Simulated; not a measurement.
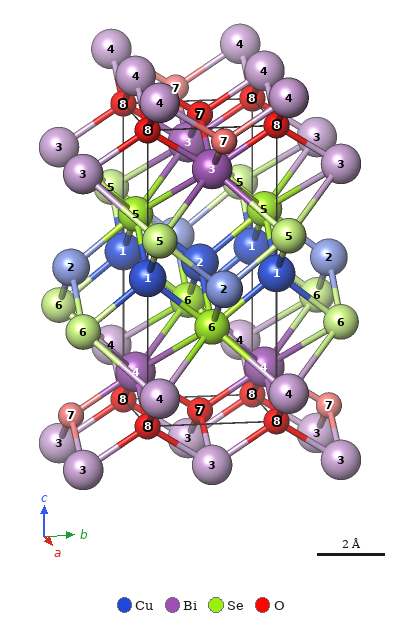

The input geometry (ball-and-stick view of the cell of the calculation, seen slightly off an axis; neighbours outside the cell are drawn fainter; atoms are numbered from 1 in the order of the input). An atom can appear more than once, as a periodic image.

## CuBiSeO: band-structure calculation

The run: band-structure calculation of CuBiSeO (P4/nmm, 8 atoms in the cell). Method and program: DFT r2SCAN, scalar-relativistic, plane waves, PAW, no spin polarisation.

The structure derives from a Materials Project entry. Figures and captions count atoms from 1; the log counts them from 0 in places.

## The input
```yaml
crystal:
  lattice:
    - [3.9163196919, 0.0, 0.0]
    - [0.0, 3.9163196919, 0.0]
    - [0.0, 0.0, 9.0365297769]
  atoms:
    - { symbol: Cu, position: [0.0, 0.0, 0.5] }
    - { symbol: Cu, position: [0.5, 0.5, 0.5] }
    - { symbol: Bi, position: [0.0, 0.5, 0.8611707374] }
    - { symbol: Bi, position: [0.5, 0.0, 0.1388292626] }
    - { symbol: Se, position: [0.5, 0.0, 0.6724295166] }
    - { symbol: Se, position: [0.0, 0.5, 0.3275704834] }
    - { symbol: O, position: [0.5, 0.5, 0.0] }
    - { symbol: O, position: [0.0, 0.0, 0.0] }
basis:
  ecutwfc: 500
kpoints:
  mp_grid: { grid: [10, 10, 4] }
  band_path:
    path:
      - [[0.0, 0.0, 0.0], [0.0, 0.5, 0.0], [0.5, 0.5, 0.0], [0.0, 0.0, 0.0], [0.0, 0.0, 0.5], [0.0, 0.5, 0.5], [0.5, 0.5, 0.5], [0.0, 0.0, 0.5]]
      - [[0.0, 0.5, 0.0], [0.0, 0.5, 0.5]]
      - [[0.5, 0.5, 0.0], [0.5, 0.5, 0.5]]
    npoints: 14
hamiltonian:
  xc: r2scan
scf:
  occupations: { method: gaussian, width: 0.02 }
  n_extra_bands: 20
output:
  forces: true
  stress: true
  eigenvalues: true
  populations: true
  dos: { projected: true, de: 0.02, nscf_kmesh: { grid: [15, 15, 6] } }
  bader: true
  write_density: true
  write_potential: true
  elf: true
  volumetric_format: npy
```

Machine: 4 threads of Intel Xeon @ 2.50GHz (Skylake/Cascade Lake), 189 GiB of memory available, shared host.

Launched with:
```bash
dft run input.yaml --threads 4 --pin off --max-ram 10240MiB --backend cpu --events-out ev --progress --plain --runs-dir out
```

## Output
```
scf.n_extra_bands = 20 over 56 filled bands (N_el = 112.0): the run solves 76 bands
Engine: dft, x86_64-unknown-linux-gnu
Pseudopotentials: kind: paw
Pseudopotential: Cu, paw, valence charge 19, recommended cutoff 500 eV (meta_gga), Cu.paw
Pseudopotential: Bi, paw, valence charge 15, recommended cutoff 500 eV (meta_gga), Bi.paw
Pseudopotential: Se, paw, valence charge 16, recommended cutoff 500 eV (meta_gga), Se.paw
Pseudopotential: O, paw, valence charge 6, recommended cutoff 500 eV (meta_gga), O.paw
Functional definition: r2SCAN
  parameter k0 = 0.174
  parameter k1 = 0.065
  parameter a1 = 4.9479
  exchange = r2scan_x(k0 = k0, k1 = k1, a1 = a1)
  correlation = r2scan_c
Crystal: 8 atoms, lattice volume = 138.598 Å³
Basis set: ecut = 500 eV, 3489 PW (Γ), exchange–correlation on 120×120×288 points (64 copies of the dense FFT grid, shifted against one another)
Bands: 76, of which v1, the nominal top of the filled ones, is band 56 counted from 1 (55 counted from 0)
Symmetry: 16 space group operations
Space group: P4/nmm (ITA 129), of the structure as read, at distance tolerance 5.2e-5 Å
k-points: 63 of 400
Non-local potential: Cu, projectors of the file, l = 0: 3, l = 1: 2, l = 2: 3, l = 3: 1
Non-local potential: Bi, projectors of the file, l = 0: 2, l = 1: 2, l = 2: 2, l = 3: 2
Non-local potential: Se, projectors of the file, l = 0: 2, l = 1: 2, l = 2: 3, l = 3: 1
Non-local potential: O, projectors of the file, l = 0: 2, l = 1: 2, l = 2: 1
PAW form: soft (Blöchl's): semilocal exchange-correlation on the pseudo side does not see the compensation charge
PAW frozen core: Cu, regenerated for the run's functional (the file was generated under x = pbe(κ = 0.804, μ = 0.2195149727645171), c = pbe(β = 0.06672455060314922))
PAW frozen core: Bi, regenerated for the run's functional (the file was generated under x = pbe(κ = 0.804, μ = 0.2195149727645171), c = pbe(β = 0.06672455060314922))
PAW frozen core: Se, regenerated for the run's functional (the file was generated under x = pbe(κ = 0.804, μ = 0.2195149727645171), c = pbe(β = 0.06672455060314922))
PAW frozen core: O, regenerated for the run's functional (the file was generated under x = pbe(κ = 0.804, μ = 0.2195149727645171), c = pbe(β = 0.06672455060314922))
PAW one-centre angular grid: Cu, 590 points (default); XC on 160 Gauss nodes
PAW one-centre angular grid: Bi, 590 points (default); XC on 160 Gauss nodes
PAW one-centre angular grid: Se, 590 points (default); XC on 160 Gauss nodes
PAW one-centre angular grid: O, 302 points (default); XC on 160 Gauss nodes
Initial density: superposition of atomic densities (neutral atoms: chi_scale 0, normalization atom), corrected by the library's trained network
Initial wavefunctions: pseudopotential atomic-orbital guess
Functional: x = r2scan, c = r2scan; τ floored in thin density (d = 2e-4 eV/Å³)
SCF iter   1: F=—  HF=-50178.606748 eV  |F-HF|=—  |Δ(HF+E_count)|=         —  Δρ=2.54e-2  dr2=6.18e-1  dr2_τ=1.20e-1  ethr=1.77e-3  ⟨swp⟩=6.0  Hψ=18844  notcnv=0  defer=298
preconditioner: auto → Resta (q_TF=auto, 2.633 Å⁻¹)  ε∞=3.3  [insulator: Δε(μ)=0.855 eV  Ē_g=18.145 eV  σ=0.020 eV  W_gap=1.00  n_scr=46 (ndim 8)  ℏωp=27.5 eV  f_vac=0.004  D(μ)=0.00/eV (n_scr^D=0)  ε∞_Penn≈3.3]
SCF iter   2: F=—  HF=-50178.695291 eV  |F-HF|=—  |Δ(HF+E_count)|=   8.85e-2  Δρ=2.03e-2  dr2=4.61e-1  dr2_τ=4.89e-3  ethr=5.52e-4  ⟨swp⟩=2.1  Hψ=9471  notcnv=0  defer=875
SCF iter   3: F=—  HF=-50178.600204 eV  |F-HF|=—  |Δ(HF+E_count)|=   9.51e-2  Δρ=7.04e-3  dr2=5.07e-2  dr2_τ=1.17e-3  ethr=4.11e-4  ⟨swp⟩=2.0  Hψ=6104  notcnv=0  defer=870
SCF iter   4: F=—  HF=-50178.594402 eV  |F-HF|=—  |Δ(HF+E_count)|=   5.80e-3  Δρ=1.64e-3  dr2=3.65e-3  dr2_τ=3.01e-4  ethr=4.52e-5  ⟨swp⟩=2.0  Hψ=5431  notcnv=0  defer=870
SCF iter   5: F=—  HF=-50178.594124 eV  |F-HF|=—  |Δ(HF+E_count)|=   2.77e-4  Δρ=7.95e-4  dr2=5.92e-4  dr2_τ=1.95e-5  ethr=3.26e-6  ⟨swp⟩=2.0  Hψ=5610  notcnv=0  defer=870
SCF iter   6: F=—  HF=-50178.594328 eV  |F-HF|=—  |Δ(HF+E_count)|=   2.04e-4  Δρ=2.88e-4  dr2=1.45e-4  dr2_τ=6.68e-6  ethr=5.28e-7  ⟨swp⟩=2.0  Hψ=5404  notcnv=0  defer=870
SCF iter   7: F=—  HF=-50178.594321 eV  |F-HF|=—  |Δ(HF+E_count)|=   6.46e-6  Δρ=1.31e-4  dr2=2.01e-5  dr2_τ=2.36e-7  ethr=1.29e-7  ⟨swp⟩=2.0  Hψ=6913  notcnv=0  defer=870
SCF iter   8: F=—  HF=-50178.594302 eV  |F-HF|=—  |Δ(HF+E_count)|=   1.97e-5  Δρ=2.06e-5  dr2=4.97e-7  dr2_τ=3.15e-8  ethr=1.79e-8  ⟨swp⟩=2.0  Hψ=5523  notcnv=0  defer=870
SCF iter   9: F=—  HF=-50178.594302 eV  |F-HF|=—  |Δ(HF+E_count)|=   2.47e-7  Δρ=1.68e-5  dr2=3.88e-7  dr2_τ=1.21e-8  ethr=8.93e-11  ⟨swp⟩=16.0  Hψ=40491  notcnv=0
SCF iter  10: F=-50178.594302 eV  HF=-50178.594302 eV  |F-HF|=3.83e-9  |Δ(HF+E_count)|=   3.30e-8  Δρ=2.14e-6  dr2=1.03e-8  dr2_τ=1.58e-10  ethr=8.93e-11  ⟨swp⟩=7.0  Hψ=29477  notcnv=0
SCF 1 converged in 10 iterations: F = -50178.594302 eV  dr2 = 1.03e-8
  greatest PAW one-centre occupation: 1.000 electrons in one spin orbital (limit 2), on the Cu atom at site 1 (counted from 0), in its partial waves of l = 0
```

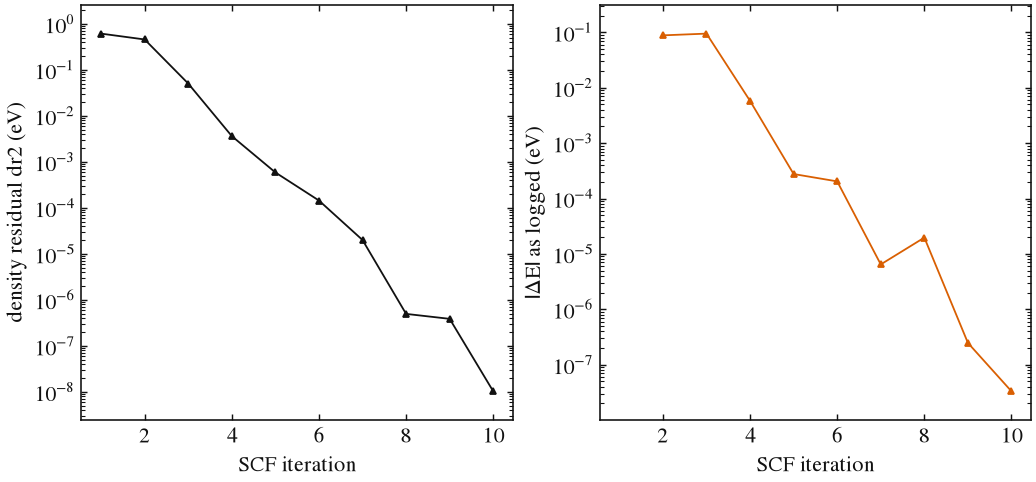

Convergence of the self-consistent field: density residual dr2 and size of the energy change against the SCF iteration. The residual falls at every step.

```
NSCF: frozen V_eff on 129 k-points
NSCF: frozen V_eff on 144 k-points
SCF converged after 10 iterations
Free energy (F): -50178.594302 eV
Harris-Foulkes:  -50178.594302 eV  (|F-HF|=3.83e-9)
Internal energy: -50178.594302 eV  (E = F + TS)
E sigma→0 (E₀):  -50178.594302 eV
Fermi energy:    12.526237 eV
--- Per-component energies (eV) ---
  E_band       = -1731.370717
  E_kinetic    = 1792.200165
  E_local      = -19916.548177  (includes V_loc(G=0)·N_el)
  E_nonlocal   = 850.251041
  E_hartree    = 8868.406757
  E_xc         = -793.184707
  E_vxc        = -983.092324  (∫ρ·V_xc dr)
  E_paw        = -28924.049078  (= ΣΔE_a)
  E_vpaw       = -1272.733462  (= ΣTr[D̂ρ^β])
  E_aug_tail   = 0.001203  (compensation charges beyond the density's cutoff)
  E_vtau       = 61.725479  (kinetic-family band-sum trace: ∫τ·v_τ [+ j·A + Jᵃ·Aᵃ] dr)
  E_ewald      = -12053.226962
  E_core_change = -2.444544  (= ΣΔE_core)
  E_smearing   = -0.000000  (= −TS)
  E_closure    = 0.000000  (closes the sum)
  Σ components = -50178.594302   (vs F -50178.594302, Δ=0.00e0)
--- Forces (eV/Å), atoms counted from 1 ---
  atom   1  Cu    -0.00000000     0.00000000     0.00000000
  atom   2  Cu     0.00000000     0.00000000    -0.00000000
  atom   3  Bi     0.00000000     0.00000000    -0.00026934
  atom   4  Bi    -0.00000000     0.00000000     0.00026934
  atom   5  Se    -0.00000000     0.00000000     0.00023899
  atom   6  Se     0.00000000     0.00000000    -0.00023899
  atom   7  O     -0.00000000     0.00000000    -0.00000000
  atom   8  O      0.00000000     0.00000000     0.00000000
  max |Σ_I F_I| component: 0.00e0 eV/Å
--- Stress (GPa, compression-positive) ---
        0.002868       0.000000      -0.000000
        0.000000       0.002868      -0.000000
       -0.000000      -0.000000      -0.012162
  P = ⅓ Tr σ = -0.0021 GPa (-0.021 kbar)
--- Band table (eV; the first three rows and the last of 63) ---
  k-point 0: bands = ["-103.2585", "-103.2557", "-59.1387", "-59.1387", "-59.1183", "-59.1183", "-59.0923", "-59.0884", "-36.2043", "-36.2043", "-36.2043", "-36.2043", "-36.2027", "-36.2027", "-36.1922", "-36.1921", "-36.1895", "-36.1894", "-12.6925", "-12.4567", "-12.4567", "-12.4536", "-12.4497", "-12.4196", "-12.4067", "-12.3890", "-12.3890", "-12.3805", "-9.3610", "-6.9535", "-2.2750", "-2.0433", "0.8430", "2.7689", "5.4958", "5.4958", "7.1848", "7.9909", "8.2148", "8.2161", "8.2161", "8.5727", "8.5727", "9.0786", "9.0786", "9.2609", "9.3591", "10.2791", "10.3297", "10.7197", "10.8820", "10.8820", "11.1070", "11.3995", "11.8906", "11.8906", "12.8353", "13.5039", "15.6980", "15.6980", "16.1956", "16.5754", "16.5754", "16.7048", "17.2191", "17.7160", "19.7805", "19.7805", "21.5403", "21.6335", "22.6586", "23.7136", "24.0958", "24.4061", "24.4061", "24.8515"]
  k-point 1: bands = ["-103.2585", "-103.2557", "-59.1387", "-59.1387", "-59.1183", "-59.1183", "-59.0923", "-59.0884", "-36.2043", "-36.2043", "-36.2043", "-36.2043", "-36.2027", "-36.2027", "-36.1922", "-36.1921", "-36.1895", "-36.1894", "-12.6925", "-12.4567", "-12.4567", "-12.4536", "-12.4497", "-12.4196", "-12.4067", "-12.3890", "-12.3890", "-12.3805", "-9.3609", "-6.9535", "-2.4078", "-1.8662", "0.7394", "2.8443", "5.4950", "5.4950", "7.0613", "8.1696", "8.2139", "8.2736", "8.2736", "8.5325", "8.5325", "9.0381", "9.0381", "9.2104", "9.3591", "10.3124", "10.3324", "10.7197", "10.8438", "10.8438", "11.1070", "11.4092", "12.0404", "12.0404", "12.8681", "13.1863", "15.2561", "15.2561", "16.2423", "17.0196", "17.0196", "17.1096", "17.1592", "17.9372", "19.7038", "19.7038", "20.5274", "21.8713", "22.8702", "23.7537", "24.0150", "24.3548", "24.5707", "24.5707"]
  k-point 2: bands = ["-103.2585", "-103.2557", "-59.1387", "-59.1387", "-59.1184", "-59.1184", "-59.0923", "-59.0884", "-36.2043", "-36.2043", "-36.2043", "-36.2043", "-36.2027", "-36.2027", "-36.1922", "-36.1921", "-36.1895", "-36.1894", "-12.6925", "-12.4567", "-12.4567", "-12.4536", "-12.4497", "-12.4196", "-12.4067", "-12.3890", "-12.3890", "-12.3805", "-9.3608", "-6.9535", "-2.4837", "-1.7427", "0.6373", "2.9150", "5.4943", "5.4943", "6.9634", "8.2130", "8.3417", "8.3976", "8.3976", "8.4245", "8.4245", "8.9995", "8.9995", "9.1391", "9.3591", "10.3352", "10.3376", "10.7197", "10.8133", "10.8133", "11.1070", "11.4640", "12.1936", "12.1936", "12.8285", "12.9383", "14.9427", "14.9427", "16.3006", "16.9922", "17.3346", "17.3346", "17.8579", "18.0193", "19.6167", "19.6167", "19.7099", "22.3524", "22.5578", "23.7349", "23.8567", "23.8767", "24.7752", "24.7752"]
  k-point 62: bands = ["-103.2570", "-103.2570", "-59.1407", "-59.1407", "-59.1166", "-59.1166", "-59.0903", "-59.0903", "-36.2045", "-36.2045", "-36.2043", "-36.2043", "-36.2024", "-36.2024", "-36.1915", "-36.1915", "-36.1897", "-36.1897", "-12.6704", "-12.6704", "-12.4372", "-12.4372", "-12.3946", "-12.3946", "-12.3869", "-12.3869", "-12.3813", "-12.3813", "-7.7278", "-7.7278", "-1.0784", "-1.0784", "0.1293", "0.1293", "5.5434", "5.5434", "6.9217", "6.9217", "7.2221", "7.2221", "7.7331", "7.7331", "8.6475", "8.6475", "9.1968", "9.1968", "9.7322", "9.7322", "10.1285", "10.1285", "10.3146", "10.3146", "10.5351", "10.5351", "11.2632", "11.2632", "14.0788", "14.0788", "14.9995", "14.9995", "15.5113", "15.5113", "18.2188", "18.2188", "19.5673", "19.5673", "20.7899", "20.7899", "23.1758", "23.1758", "24.2344", "24.2344", "26.3546", "26.3546", "26.9354", "26.9354"]
--- Löwdin populations: 8 sites ---
  site symbol       q [e]
     0     Cu     18.4537
     1     Cu     18.4537
     2     Bi     13.7080
     3     Bi     13.7080
     4     Se     16.7501
     5     Se     16.7501
     6      O      6.8306
     7      O      6.8306
  spilling = 0.004602 (of n_electrons = 112.000000)
--- Bader charges: 8 sites ---
  site symbol  charge [e]  shift [e]
     0     Cu      0.3802     0.0031
     1     Cu      0.3802     0.0031
     2     Bi      1.7690     0.0013
     3     Bi      1.7690     0.0013
     4     Se     -0.9096     0.0031
     5     Se     -0.9096     0.0031
     6      O     -1.2396     0.0013
     7      O     -1.2396     0.0013
  estimated error of the sums over rays = 3.8e-4 e
```

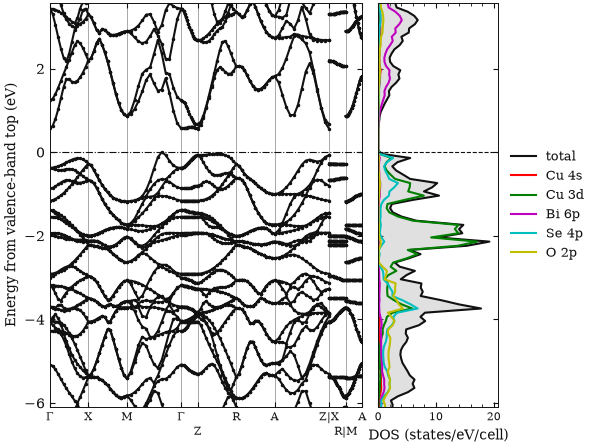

Band structure along Γ–X–M–Γ–Z–R–A–Z|X–R|M–A and density of states (projected on Löwdin-orthogonalised atomic shells), with energies from the valence-band top. There is a gap of 0.56 eV on this path, indirect, from between M and Γ to Z.

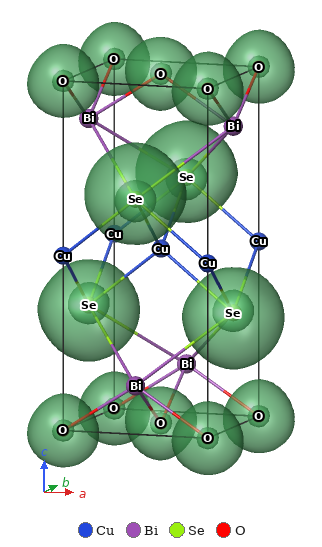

Isosurface of the ELF at 0.6 (green), seen slightly off an axis. Only the valence region is drawn (cores and ρ < 0.01 e/Å³ removed). Sticks mark near contacts. The outline is the cell set on symmetry axes. Profiles from the grid: Bi–O (2.33 Å): the ELF peaks at about 0.85 in the valence shell of O, 0.6 Å from its nucleus, and drops to about 0.20 between the two atoms. Cu–Se (2.50 Å): the ELF is about 0.45 at the midpoint. The fields are those of the smooth PAW valence density.

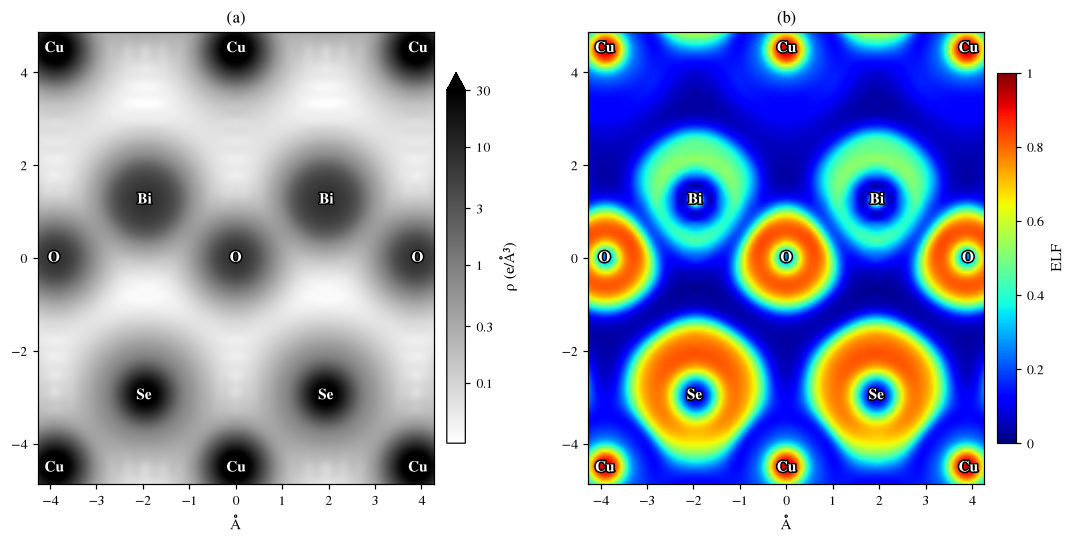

(a) valence pseudo-density; (b) electron localisation function on the (100) plane of the conventional cell. The section cuts through Cu, Bi, Se and O sites. Bi–O (2.33 Å): the density is about 0.47 e/Å³ at the midpoint; the ELF peaks at about 0.85 in the valence shell of O, 0.6 Å from its nucleus, and drops to about 0.20 between the two atoms. Cu–Se (2.50 Å): the density is about 0.39 e/Å³ at the midpoint; the ELF is about 0.45 at the midpoint. Away from the nuclei the density in this plane falls to 0.03 e/Å³ at its lowest. The strong features right at Cu and Bi lie inside the PAW spheres (semicore, d or f shells) and say nothing about bonding.

## Results in brief

```csv
quantity,value
outcome,converged
space group (tolerance 0.01 Å),P4/nmm (129)
electrons treated,112
free energy,−50178.5943 eV
Fermi energy,12.526 eV
gap on the k-point mesh,0.61 eV
gap on the band path,0.56 eV
pressure,0.00 GPa
largest force (length of the vector),under 0.001 eV/Å
wall time,2.7 min (CPU time 11 min)
peak memory,1.7 GiB
```

Spin–orbit coupling is left out, which matters for Bi.
